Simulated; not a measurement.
# Single-point calculation, with input and output: In4As4CO

In4As4CO (slab, 10 atoms in the cell), computed with DFT, RPBE, plane waves, PAW, no spin polarisation.

The structure derives from an entry of the Crystallography Open Database. Figures and captions count atoms from 1; the log counts them from 0 in places.

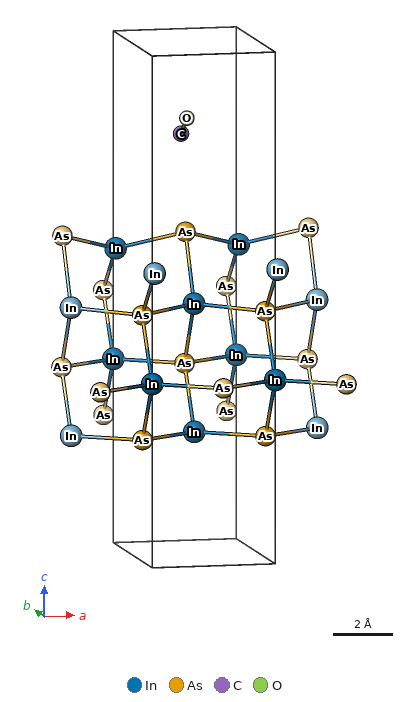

The structure (ball-and-stick view of the cell of the calculation, with the vacuum cut short, seen slightly off an axis; neighbours outside the cell are drawn fainter). An atom can appear more than once, as a periodic image.

**Summary**

```json
{"quantity": "outcome", "value": "converged"}
{"quantity": "electrons treated", "value": "122"}
{"quantity": "free energy", "value": "−42693.3104 eV"}
{"quantity": "Fermi energy", "value": "−0.123 eV"}
{"quantity": "gap on the k-point mesh", "value": "0.57 eV"}
{"quantity": "largest force (length of the vector)", "value": "1.452 eV/Å"}
{"quantity": "hardware", "value": "2 threads of AMD EPYC (Zen 5), 32 GiB of memory available, shared host"}
{"quantity": "wall time", "value": "15 s (CPU time 29 s)"}
{"quantity": "peak memory", "value": "1.2 GiB"}
```

**Remarks**

Settings chosen away from the usual ones: hamiltonian.xc set to rpbe (from pbesol); basis.ecutwfc removed.

**The input**
```yaml
crystal:
  lattice:
    - [4.3044884355, 0.0, 0.0]
    - [0.0, 6.0874659246, 0.0]
    - [0.0, 0.0, 26.6067326533]
  atoms:
    - { symbol: In, position: [0.5, 0.5, 0.3194680125] }
    - { symbol: As, position: [0.0, 0.25, 0.3194680125] }
    - { symbol: In, position: [0.0, 0.0, 0.4003589752] }
    - { symbol: As, position: [0.5, 0.75, 0.4003589752] }
    - { symbol: In, position: [0.5, 0.5057541232, 0.4855450691] }
    - { symbol: As, position: [0.0, 0.2577251546, 0.4811756344] }
    - { symbol: In, position: [0.0, -0.0611968911, 0.5456701729] }
    - { symbol: As, position: [0.5, 0.7244837781, 0.5715079118] }
    - { symbol: C, position: [0.5, 0.8395068755, 0.6950856989] }
    - { symbol: O, position: [0.5, 0.6885860098, 0.7201021252] }
kpoints:
  mp_grid: { grid: [7, 5, 1] }
hamiltonian:
  xc: rpbe
scf:
  occupations: { method: gaussian, width: 0.1 }
output:
  forces: true
  eigenvalues: true
efield:
  axis: 3
  dipole_correction: true
  ramp_width: 0.04
```

Launched with:
```bash
dft run input.yaml --threads 2 --pin off --max-ram 5120MiB --backend cpu --events-out ev --progress --plain --runs-dir out
```

**What the program printed**
```
Engine: dft, x86_64-unknown-linux-gnu
Pseudopotentials: kind: paw
Pseudopotential: In, paw, valence charge 13, recommended cutoff 420 eV (normal), In.paw
Pseudopotential: As, paw, valence charge 15, recommended cutoff 420 eV (normal), As.paw
Pseudopotential: C, paw, valence charge 4, recommended cutoff 420 eV (normal), C.paw
Pseudopotential: O, paw, valence charge 6, recommended cutoff 420 eV (normal), O.paw
Functional definition: RPBE
  parameter kappa = 0.804
  parameter beta = 0.06672455060314922
  exchange = rpbe_x(kappa = kappa, mu = beta*pi^2/3)
  correlation = pbe_c(beta = beta)
Crystal: 10 atoms, lattice volume = 697.188 Å³
Basis set: ecut = 420 eV, 13659 PW (Γ), exchange–correlation on 60×90×360 points (8 copies of the dense FFT grid, shifted against one another)
Bands: 74, of which v1, the nominal top of the filled ones, is band 61 counted from 1 (60 counted from 0)
Symmetry: 2 space group operations
Space group: Pm (ITA 6), of the structure as read, at distance tolerance 8.9e-5 Å
k-points: 12 of 35 (time reversal used)
Non-local potential: In, projectors of the file, l = 0: 2, l = 1: 2, l = 2: 2, l = 3: 2
Non-local potential: As, projectors of the file, l = 0: 2, l = 1: 2, l = 2: 3, l = 3: 1
Non-local potential: C, projectors of the file, l = 0: 2, l = 1: 2, l = 2: 1
Non-local potential: O, projectors of the file, l = 0: 2, l = 1: 2, l = 2: 1
PAW form: soft (Blöchl's): semilocal exchange-correlation on the pseudo side does not see the compensation charge
PAW frozen core: In, regenerated for the run's functional, and the local potential with it (the file was generated under x = pbe(κ = 0.804, μ = 0.2195149727645171), c = pbe(β = 0.06672455060314922))
PAW frozen core: As, regenerated for the run's functional, and the local potential with it (the file was generated under x = pbe(κ = 0.804, μ = 0.2195149727645171), c = pbe(β = 0.06672455060314922))
PAW frozen core: C, regenerated for the run's functional, and the local potential with it (the file was generated under x = pbe(κ = 0.804, μ = 0.2195149727645171), c = pbe(β = 0.06672455060314922))
PAW frozen core: O, regenerated for the run's functional, and the local potential with it (the file was generated under x = pbe(κ = 0.804, μ = 0.2195149727645171), c = pbe(β = 0.06672455060314922))
PAW one-centre angular grid: In, 590 points (default); XC on 64 Gauss nodes
PAW one-centre angular grid: As, 590 points (default); XC on 64 Gauss nodes
PAW one-centre angular grid: C, 110 points (default); XC on 64 Gauss nodes
PAW one-centre angular grid: O, 110 points (default); XC on 64 Gauss nodes
Initial density: superposition of atomic densities (neutral atoms: chi_scale 0, normalization atom), corrected by the library's trained network
Initial wavefunctions: pseudopotential atomic-orbital guess
Functional: x = rpbe, c = pbe(β = 0.06672455060314922)
SCF iter   1: F=—  HF=-42693.334414 eV  |F-HF|=—  |Δ(HF+E_count)|=         —  Δρ=2.78e-3  dr2=9.62e-2  ethr=1.77e-3  p=-0.148 e·Å  D=-3.84e-2 V/Å  ΔV_dip=1.02 eV  dr2_dipole=6.86e-3  V_vac-E_F(+/−)=5.33/4.31 eV  ⟨swp⟩=7.0  Hψ=3813  notcnv=0  defer=2
efield: sawtooth ramp at fractional position 0.9998 (placed from the atoms, in the widest stretch of the axis that holds none; the zero of the levels goes with the place), width 0.0400; the density the first Hamiltonian is built on has a dipole p = -0.148 e·Å; the dipole correction subtracts the counter field D = -3.84e-2 V/Å, which shifts the + side's vacuum level by +1.02 eV against the − side's; the planar-averaged density in the ramp window peaks in size at 1.0e-5 e/Å³
preconditioner: auto → Resta (q_TF=auto, 2.040 Å⁻¹)  ε∞=1.9  [insulator: Δε(μ)=0.596 eV  Ē_g=13.002 eV  σ=0.100 eV  W_gap=1.00  n_scr=108 (ndim 8)  ℏωp=12.6 eV  f_vac=0.596  D(μ)=0.00/eV (n_scr^D=0)  ε∞_Penn≈1.9  vacuum switching on, ρ_ref=1.2e-2 e/Å³]
SCF iter   2: F=—  HF=-42693.313059 eV  |F-HF|=—  |Δ(HF+E_count)|=   2.14e-2  Δρ=1.56e-3  dr2=2.75e-2  ethr=7.88e-5  p=-0.059 e·Å  D=-1.53e-2 V/Å  ΔV_dip=0.41 eV  dr2_dipole=1.43e-3  V_vac-E_F(+/−)=4.70/4.29 eV  ⟨swp⟩=2.0  Hψ=1620  notcnv=0  defer=53
SCF iter   3: F=—  HF=-42693.313809 eV  |F-HF|=—  |Δ(HF+E_count)|=   7.49e-4  Δρ=9.75e-4  dr2=3.25e-2  ethr=2.25e-5  p=-0.080 e·Å  D=-2.09e-2 V/Å  ΔV_dip=0.56 eV  dr2_dipole=1.64e-2  V_vac-E_F(+/−)=4.76/4.20 eV  ⟨swp⟩=2.0  Hψ=1537  notcnv=0  defer=49
SCF iter   4: F=—  HF=-42693.311494 eV  |F-HF|=—  |Δ(HF+E_count)|=   2.31e-3  Δρ=5.18e-4  dr2=1.61e-2  ethr=2.25e-5  p=-0.028 e·Å  D=-7.37e-3 V/Å  ΔV_dip=0.20 eV  dr2_dipole=4.98e-3  V_vac-E_F(+/−)=4.51/4.31 eV  ⟨swp⟩=1.8  Hψ=994  notcnv=0  defer=51
SCF iter   5: F=—  HF=-42693.310283 eV  |F-HF|=—  |Δ(HF+E_count)|=   1.21e-3  Δρ=2.56e-4  dr2=1.29e-3  ethr=1.32e-5  p=-0.034 e·Å  D=-8.74e-3 V/Å  ΔV_dip=0.23 eV  dr2_dipole=2.81e-4  V_vac-E_F(+/−)=4.50/4.27 eV  ⟨swp⟩=1.2  Hψ=1004  notcnv=0  defer=51
SCF iter   6: F=—  HF=-42693.310424 eV  |F-HF|=—  |Δ(HF+E_count)|=   1.41e-4  Δρ=9.22e-5  dr2=8.79e-5  ethr=1.05e-6  p=-0.033 e·Å  D=-8.54e-3 V/Å  ΔV_dip=0.23 eV  dr2_dipole=1.29e-5  V_vac-E_F(+/−)=4.49/4.26 eV  ⟨swp⟩=2.0  Hψ=1023  notcnv=0  defer=51
SCF iter   7: F=—  HF=-42693.310426 eV  |F-HF|=—  |Δ(HF+E_count)|=   2.30e-6  Δρ=2.93e-5  dr2=8.52e-6  ethr=7.20e-8  p=-0.033 e·Å  D=-8.59e-3 V/Å  ΔV_dip=0.23 eV  dr2_dipole=1.71e-7  V_vac-E_F(+/−)=4.48/4.25 eV  ⟨swp⟩=2.0  Hψ=1323  notcnv=0  defer=51
SCF iter   8: F=—  HF=-42693.310433 eV  |F-HF|=—  |Δ(HF+E_count)|=   6.85e-6  Δρ=1.29e-5  dr2=3.17e-6  ethr=6.98e-9  p=-0.033 e·Å  D=-8.69e-3 V/Å  ΔV_dip=0.23 eV  dr2_dipole=2.90e-10  V_vac-E_F(+/−)=4.49/4.25 eV  ⟨swp⟩=2.0  Hψ=1065  notcnv=0  defer=51
SCF iter   9: F=—  HF=-42693.310434 eV  |F-HF|=—  |Δ(HF+E_count)|=   1.04e-6  Δρ=5.19e-6  dr2=2.66e-7  ethr=2.60e-9  p=-0.034 e·Å  D=-8.73e-3 V/Å  ΔV_dip=0.23 eV  dr2_dipole=4.03e-10  V_vac-E_F(+/−)=4.49/4.25 eV  ⟨swp⟩=2.0  Hψ=983  notcnv=0  defer=51
SCF iter  10: F=-42693.310435 eV  HF=-42693.310435 eV  |F-HF|=5.42e-8  |Δ(HF+E_count)|=   3.92e-7  Δρ=1.95e-6  dr2=2.65e-8  ethr=8.20e-11  p=-0.034 e·Å  D=-8.74e-3 V/Å  ΔV_dip=0.23 eV  dr2_dipole=4.76e-11  V_vac-E_F(+/−)=4.49/4.25 eV  ⟨swp⟩=15.8  Hψ=3932  notcnv=0
SCF 1 converged in 10 iterations: F = -42693.310435 eV  dr2 = 2.65e-8
  greatest PAW one-centre occupation: 0.999 electrons in one spin orbital (limit 2), on the As atom at site 7 (counted from 0), in its partial waves of l = 2
```

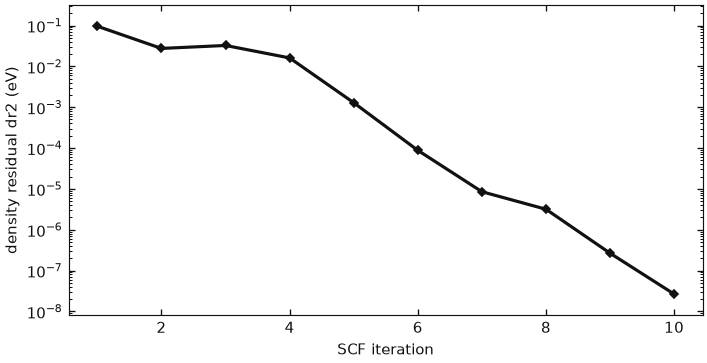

Convergence of the self-consistent field: density residual dr2 against the SCF iteration. The residual falls almost steadily, with no more than small rises.

```
SCF converged after 10 iterations
Free energy (F): -42693.310435 eV
Harris-Foulkes:  -42693.310435 eV  (|F-HF|=5.42e-8)
Internal energy: -42693.310434 eV  (E = F + TS)
E sigma→0 (E₀):  -42693.310434 eV
Entropy (-TS):   -0.000001 eV (-0.000 meV/atom)
Fermi energy:    -0.123360 eV
Dipole field:    D = -0.008737 V/Å  (p = -0.033662 e·Å, saw-weighted, corrected)
Work function:   Φ+ = 4.4866 eV   Φ− = 4.2542 eV
Levels:          The Fermi level and band energies are counted from a zero that moves with the ramp; work functions are not
--- Per-component energies (eV) ---
  E_band       = -2254.859419
  E_kinetic    = 1633.441979
  E_local      = -101496.043868  (includes V_loc(G=0)·N_el)
  E_nonlocal   = -1145.263309
  E_hartree    = 49963.428834
  E_xc         = -1296.372646
  E_vxc        = -856.357713  (∫ρ·V_xc dr)
  E_paw        = -24272.769113  (= ΣΔE_a)
  E_vpaw       = -315.880341  (= ΣTr[D̂ρ^β])
  E_aug_tail   = 0.002557  (compensation charges beyond the density's cutoff)
  E_efield     = 0.000147  (sawtooth field / dipole correction)
  E_vefield    = -1.618007  (∫n·V_field dr)
  E_ewald      = 33920.967898
  E_core_change = -0.702911  (= ΣΔE_core)
  E_smearing   = -0.000001  (= −TS)
  E_closure    = 0.000000  (closes the sum)
  Σ components = -42693.310435   (vs F -42693.310435, Δ=0.00e0)
--- Forces (eV/Å), atoms counted from 1 ---
  atom   1  In     0.00000000    -0.72540523     0.76027605
  atom   2  As     0.00000000     0.02964114    -1.45127934
  atom   3  In     0.00000000     0.35471587     0.09036220
  atom   4  As     0.00000000     0.32429142    -0.08475686
  atom   5  In     0.00000000     0.01402996     0.00647848
  atom   6  As     0.00000000     0.03678381     0.02008082
  atom   7  In     0.00000000     0.10629202     0.16308696
  atom   8  As     0.00000000    -0.16391040     0.36051152
  atom   9  C      0.00000000     0.63150557    -0.30700784
  atom  10  O      0.00000000    -0.60792049     0.44228889
  max |Σ_I F_I| component: 4.09e-5 eV/Å
--- Band table (eV; the first three rows and the last of 12) ---
  k-point 0: bands = ["-35.3189", "-35.3110", "-35.3088", "-35.3061", "-35.2994", "-35.2980", "-35.2931", "-35.2921", "-35.2782", "-35.2726", "-35.0894", "-35.0808", "-35.0566", "-35.0433", "-35.0362", "-34.8601", "-34.8583", "-34.7671", "-34.7486", "-34.7247", "-24.8339", "-14.9643", "-14.9130", "-14.8879", "-14.8738", "-14.8276", "-14.8133", "-14.8076", "-14.7713", "-14.7642", "-14.7403", "-14.7142", "-14.7079", "-14.6871", "-14.6657", "-14.6508", "-14.6304", "-14.6243", "-14.5903", "-14.5400", "-14.5294", "-11.7036", "-10.9008", "-10.2220", "-9.9482", "-9.6962", "-7.2966", "-7.2379", "-5.8242", "-5.1230", "-4.8060", "-4.0942", "-2.9896", "-2.6430", "-2.3459", "-2.3272", "-1.6134", "-1.2841", "-0.7952", "-0.6401", "-0.4109", "0.1626", "1.2621", "1.5413", "1.9757", "2.1796", "2.6382", "2.7215", "2.7258", "3.4327", "3.7759", "3.9803", "3.9835", "4.0900"]
  k-point 1: bands = ["-35.3189", "-35.3110", "-35.3088", "-35.3061", "-35.2994", "-35.2980", "-35.2931", "-35.2921", "-35.2782", "-35.2726", "-35.0894", "-35.0808", "-35.0566", "-35.0433", "-35.0362", "-34.8601", "-34.8583", "-34.7671", "-34.7486", "-34.7247", "-24.8339", "-14.9726", "-14.9051", "-14.8859", "-14.8748", "-14.8222", "-14.8115", "-14.8076", "-14.7712", "-14.7637", "-14.7409", "-14.7180", "-14.7103", "-14.6874", "-14.6700", "-14.6486", "-14.6310", "-14.6279", "-14.5902", "-14.5395", "-14.5290", "-11.5859", "-10.8418", "-10.3405", "-10.0933", "-9.6984", "-7.2984", "-7.2378", "-5.6204", "-5.2808", "-4.7811", "-4.2558", "-3.0106", "-2.6124", "-2.1942", "-2.0881", "-1.5411", "-1.2143", "-0.8827", "-0.6467", "-0.5351", "0.4125", "1.1439", "1.4506", "1.8751", "2.1251", "2.4659", "2.7214", "2.7848", "3.3748", "3.8464", "4.0696", "4.2409", "4.2545"]
  k-point 2: bands = ["-35.3189", "-35.3110", "-35.3088", "-35.3061", "-35.2994", "-35.2980", "-35.2931", "-35.2921", "-35.2782", "-35.2726", "-35.0894", "-35.0808", "-35.0566", "-35.0433", "-35.0362", "-34.8601", "-34.8583", "-34.7671", "-34.7486", "-34.7247", "-24.8338", "-14.9828", "-14.8942", "-14.8833", "-14.8778", "-14.8083", "-14.8077", "-14.8073", "-14.7755", "-14.7630", "-14.7461", "-14.7206", "-14.7144", "-14.6877", "-14.6761", "-14.6453", "-14.6344", "-14.6324", "-14.5899", "-14.5387", "-14.5285", "-11.2578", "-10.8334", "-10.6122", "-10.2841", "-9.7015", "-7.3012", "-7.2374", "-5.5739", "-5.1252", "-4.7474", "-4.4163", "-3.6505", "-1.9429", "-1.8193", "-1.5783", "-1.3851", "-1.2553", "-1.1340", "-0.9754", "-0.5853", "0.3249", "1.1591", "1.3155", "1.9839", "2.1047", "2.4518", "2.7148", "2.8265", "3.3571", "3.7857", "4.2482", "4.3650", "4.5248"]
  k-point 11: bands = ["-35.3187", "-35.3111", "-35.3088", "-35.3060", "-35.2996", "-35.2982", "-35.2930", "-35.2919", "-35.2779", "-35.2727", "-35.0891", "-35.0809", "-35.0569", "-35.0434", "-35.0360", "-34.8598", "-34.8585", "-34.7670", "-34.7487", "-34.7245", "-24.8303", "-14.9543", "-14.9009", "-14.8897", "-14.8812", "-14.8493", "-14.8371", "-14.8299", "-14.8010", "-14.7570", "-14.7129", "-14.7085", "-14.6961", "-14.6846", "-14.6588", "-14.6374", "-14.6327", "-14.6271", "-14.6049", "-14.5524", "-14.5117", "-10.5363", "-10.3996", "-10.0146", "-9.7313", "-9.6791", "-7.3685", "-7.2820", "-5.9228", "-5.6637", "-5.5574", "-5.4242", "-4.6345", "-3.0667", "-2.8436", "-2.5198", "-2.2245", "-1.9296", "-1.6088", "-1.2998", "-0.6767", "0.3405", "1.2496", "1.9861", "2.1919", "2.5104", "2.7103", "2.9545", "3.7176", "3.9298", "4.2046", "4.6383", "4.8342", "5.1177"]
```

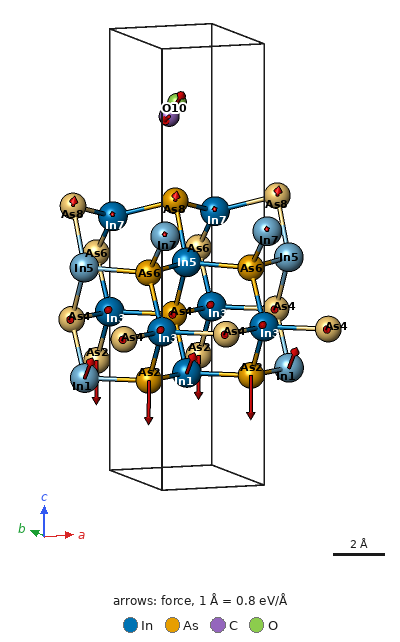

Forces on the atoms as red arrows (ball-and-stick view of the cell of the calculation, with the vacuum cut short, seen slightly off an axis; neighbours outside the cell are drawn fainter; atoms are numbered from 1 in the order of the input); the smallest are left out. The largest act on As2 (1.45 eV/Å); In1 (1.05 eV/Å); O10 (0.75 eV/Å); C9 (0.70 eV/Å). The geometry is not a stationary point of this energy.
